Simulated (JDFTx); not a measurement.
# HgTe: band-structure run

The run: band-structure run of HgTe (F-43m, 2 atoms in the cell). Method and program: Kohn-Sham DFT of a periodic cell, PBEsol, PseudoDojo-SR-PBEsol-0.4.1-standard, no spin polarisation (JDFTx 1.7.0 (patched build)).

The structure derives from an entry of the Crystallography Open Database.

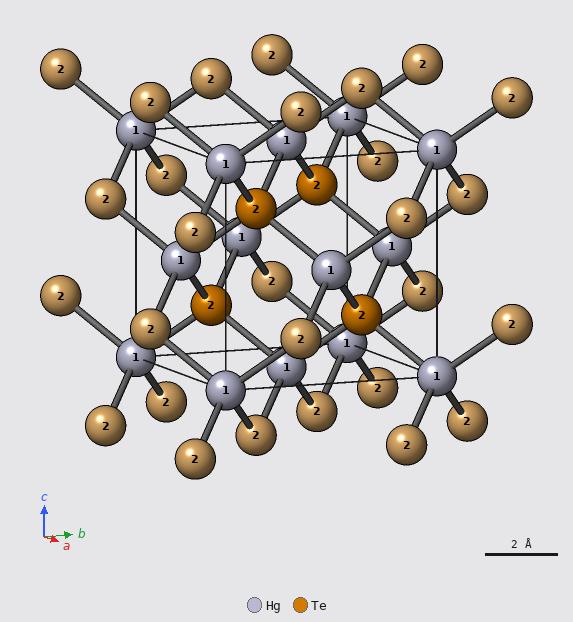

The structure (ball-and-stick view of the cell 4 times as large as that of the calculation, set on its symmetry axes, seen slightly off an axis; neighbours outside the cell are drawn fainter; atoms are numbered from 1 in the order of the input).

### Input file
```
lattice \
    0.0000000000     3.2145000000     3.2145000000 \
    3.2145000000     0.0000000000     3.2145000000 \
    3.2145000000     3.2145000000     0.0000000000
latt-scale 1.889726124626 1.889726124626 1.889726124626
coords-type Lattice
ion Hg     0.0000000000     0.0000000000     0.0000000000 1
ion Te     0.7500000000     0.7500000000     0.7500000000 1

ion-species pseudo/Hg.upf
ion-species pseudo/Te.upf
elec-cutoff 40 320
elec-ex-corr gga-PBEsol
elec-smearing Fermi 0.0018374661
elec-n-bands 25
electronic-minimize nIterations 30 energyDiffThreshold 1e-06
davidson-band-ratio 1.3
forces-output-coords Cartesian
include path.kpoints
symmetries none
fix-electron-density run.$VAR

dump-name bands.$VAR
dump End Ecomponents EigStats BandEigs Kpoints Forces
```

### File path.kpoints
```
kpoint +0.0000000000 +0.0000000000 +0.0000000000 0.020000000000
kpoint +0.0714285714 +0.0000000000 +0.0714285714 0.020000000000
kpoint +0.1428571429 +0.0000000000 +0.1428571429 0.020000000000
kpoint +0.2142857143 +0.0000000000 +0.2142857143 0.020000000000
kpoint +0.2857142857 +0.0000000000 +0.2857142857 0.020000000000
kpoint +0.3571428571 +0.0000000000 +0.3571428571 0.020000000000
kpoint +0.4285714286 +0.0000000000 +0.4285714286 0.020000000000
kpoint +0.5000000000 +0.0000000000 +0.5000000000 0.020000000000
kpoint +0.5000000000 +0.0833333333 +0.5833333333 0.020000000000
kpoint +0.5000000000 +0.1666666667 +0.6666666667 0.020000000000
kpoint +0.5000000000 +0.2500000000 +0.7500000000 0.020000000000
kpoint +0.4375000000 +0.3125000000 +0.7500000000 0.020000000000
kpoint +0.3750000000 +0.3750000000 +0.7500000000 0.020000000000
kpoint +0.3281250000 +0.3281250000 +0.6562500000 0.020000000000
kpoint +0.2812500000 +0.2812500000 +0.5625000000 0.020000000000
kpoint +0.2343750000 +0.2343750000 +0.4687500000 0.020000000000
kpoint +0.1875000000 +0.1875000000 +0.3750000000 0.020000000000
kpoint +0.1406250000 +0.1406250000 +0.2812500000 0.020000000000
kpoint +0.0937500000 +0.0937500000 +0.1875000000 0.020000000000
kpoint +0.0468750000 +0.0468750000 +0.0937500000 0.020000000000
kpoint +0.0000000000 +0.0000000000 +0.0000000000 0.020000000000
kpoint +0.0833333333 +0.0833333333 +0.0833333333 0.020000000000
kpoint +0.1666666667 +0.1666666667 +0.1666666667 0.020000000000
kpoint +0.2500000000 +0.2500000000 +0.2500000000 0.020000000000
kpoint +0.3333333333 +0.3333333333 +0.3333333333 0.020000000000
kpoint +0.4166666667 +0.4166666667 +0.4166666667 0.020000000000
kpoint +0.5000000000 +0.5000000000 +0.5000000000 0.020000000000
kpoint +0.5250000000 +0.4500000000 +0.5250000000 0.020000000000
kpoint +0.5500000000 +0.4000000000 +0.5500000000 0.020000000000
kpoint +0.5750000000 +0.3500000000 +0.5750000000 0.020000000000
kpoint +0.6000000000 +0.3000000000 +0.6000000000 0.020000000000
kpoint +0.6250000000 +0.2500000000 +0.6250000000 0.020000000000
kpoint +0.5625000000 +0.2500000000 +0.6875000000 0.020000000000
kpoint +0.5000000000 +0.2500000000 +0.7500000000 0.020000000000
kpoint +0.5000000000 +0.2916666667 +0.7083333333 0.020000000000
kpoint +0.5000000000 +0.3333333333 +0.6666666667 0.020000000000
kpoint +0.5000000000 +0.3750000000 +0.6250000000 0.020000000000
kpoint +0.5000000000 +0.4166666667 +0.5833333333 0.020000000000
kpoint +0.5000000000 +0.4583333333 +0.5416666667 0.020000000000
kpoint +0.5000000000 +0.5000000000 +0.5000000000 0.020000000000
kpoint +0.4791666667 +0.4791666667 +0.5416666667 0.020000000000
kpoint +0.4583333333 +0.4583333333 +0.5833333333 0.020000000000
kpoint +0.4375000000 +0.4375000000 +0.6250000000 0.020000000000
kpoint +0.4166666667 +0.4166666667 +0.6666666667 0.020000000000
kpoint +0.3958333333 +0.3958333333 +0.7083333333 0.020000000000
kpoint +0.3750000000 +0.3750000000 +0.7500000000 0.020000000000
kpoint +0.6250000000 +0.2500000000 +0.6250000000 0.020000000000
kpoint +0.5833333333 +0.1666666667 +0.5833333333 0.020000000000
kpoint +0.5416666667 +0.0833333333 +0.5416666667 0.020000000000
kpoint +0.5000000000 +0.0000000000 +0.5000000000 0.020000000000
```

Launch command:
```bash
jdftx -c 1 -i bands.in -o bands.out
```

### Output
```
*************** JDFTx 1.7.0 (patched build) ***************

Input parsed successfully to the following command list (including defaults):
[... the input with its defaults ...]

---------- Initializing the Grid ----------
R =
[            0      6.07452      6.07452  ]
[      6.07452            0      6.07452  ]
[      6.07452      6.07452            0  ]
unit cell volume = 448.298
G =
[  -0.517175   0.517175   0.517175  ]
[   0.517175  -0.517175   0.517175  ]
[   0.517175   0.517175  -0.517175  ]
Minimum fftbox size, Smin = [  72  72  72  ]
Chosen fftbox size, S = [  72  72  72  ]

---------- Initializing tighter grid for wavefunction operations ----------
R =
[            0      6.07452      6.07452  ]
[      6.07452            0      6.07452  ]
[      6.07452      6.07452            0  ]
unit cell volume = 448.298
G =
[  -0.517175   0.517175   0.517175  ]
[   0.517175  -0.517175   0.517175  ]
[   0.517175   0.517175  -0.517175  ]
Minimum fftbox size, Smin = [  52  52  52  ]
Chosen fftbox size, S = [  54  54  54  ]

---------- Exchange Correlation functional ----------
Initalized PBEsol GGA exchange.
Initalized PBEsol GGA correlation.

---------- Setting up pseudopotentials ----------
Width of ionic core gaussian charges (only for fluid interactions / plotting) set to 0

Reading pseudopotential file 'pseudo/Hg.upf':
  'Hg' pseudopotential, 'PBESOL' functional
  Generated using ONCVPSP code by D. R. Hamann
  20 valence electrons, 4 orbitals, 7 projectors, 1001 radial grid points, with lMax = 3
    5S    l: 0   occupation:  2.0   eigenvalue: -4.345523
    5P    l: 1   occupation:  6.0   eigenvalue: -2.445050
    5D    l: 2   occupation: 10.0   eigenvalue: -0.363070
    6S    l: 0   occupation:  2.0   eigenvalue: -0.252345
  Core radius for overlap checks: 1.57 bohrs.

Reading pseudopotential file 'pseudo/Te.upf':
  'Te' pseudopotential, 'PBESOL' functional
  Generated using ONCVPSP code by D. R. Hamann
  16 valence electrons, 3 orbitals, 6 projectors, 1001 radial grid points, with lMax = 2
    4D    l: 2   occupation: 10.0   eigenvalue: -1.528329
    5S    l: 0   occupation:  2.0   eigenvalue: -0.556831
    5P    l: 1   occupation:  4.0   eigenvalue: -0.219319
  Core radius for overlap checks: 2.04 bohrs.

Initialized 2 species with 2 total atoms.

Folded 50 k-points by 1x1x1 to 50 k-points.

---------- Setting up k-points, bands, fillings ----------
No reducable k-points.
Computing the number of bands and number of electrons
Calculating initial fillings.
nElectrons:  36.000000   nBands: 25   nStates: 50

----- Setting up reduced wavefunction bases (one per k-point) -----
average nbasis = 5422.740 , ideal nbasis = 5416.901

---------- Setting up ewald sum ----------
Optimum gaussian width for ewald sums = 2.758944 bohr.
Real space sum over 1331 unit cells with max indices [  5  5  5  ]
Reciprocal space sum over 2197 terms with max indices [  6  6  6  ]

---------- Allocating electronic variables ----------
Reading n from file 'run.n' ... done
Initializing wave functions:  linear combination of atomic orbitals
Note: number of bands (25) exceeds available atomic orbitals (19)

----------- Band structure minimization -------------
Minimization will be done independently for each quantum number.

---- Minimization of quantum number:     0  [ +0.0000000 +0.0000000 +0.0000000 ]  0.040000000 ----
BandDavidson: Iter:   0  Eband: -0.360946955605131
BandDavidson: Iter:   1  Eband: -0.397605808784267  dEband: -3.665885e-02
BandDavidson: Iter:   2  Eband: -0.403796602072279  dEband: -6.190793e-03
BandDavidson: Iter:   3  Eband: -0.404416197156061  dEband: -6.195951e-04
[... 641 lines of inner loops ...]
BandDavidson: Iter:   9  Eband: -0.394985428145753  dEband: -1.819617e-06
BandDavidson: Iter:  10  Eband: -0.394986185358572  dEband: -7.572128e-07
BandDavidson: Converged (dEband<1.000000e-06)
	FillingsUpdate:  mu: +0.332295605  nElectrons: 36.000000
WARNING: these k-points are no uniform mesh, so that mu and the fillings of partly filled bands are only those of these points: take mu from the calculation that made the density or potential.

Dumping 'bands.eigStats' ...
	eMin: -3.903318 at state 0 ( [ +0.000000 +0.000000 +0.000000 ] spin 0 )
	HOMO: +0.330515 at state 20 ( [ +0.000000 +0.000000 +0.000000 ] spin 0 )
	mu  : +0.332296
	LUMO: +0.346037 at state 19 ( [ +0.046875 +0.046875 +0.093750 ] spin 0 )
	eMax: +0.775088 at state 6 ( [ +0.428571 +0.000000 +0.428571 ] spin 0 )
	HOMO-LUMO gap: +0.015522
	Optical gap  : +0.016789 at state 19 ( [ +0.046875 +0.046875 +0.093750 ] spin 0 )
Done!
```

### Key numbers

| quantity | value |
| --- | --- |
| outcome | converged |
| space group (tolerance 0.01 Å) | F-43m (216) |
| electrons treated | 36 |
| Fermi energy | 9.034 eV |
| gap on the band path | 0.00 eV |
| hardware | 1 thread of Intel Xeon (Granite Rapids), 16 GiB of memory available, shared host |
| wall time | 46 s |
| peak memory | 0.2 GiB |

### Remarks

Spin–orbit coupling is left out, which matters for Hg.
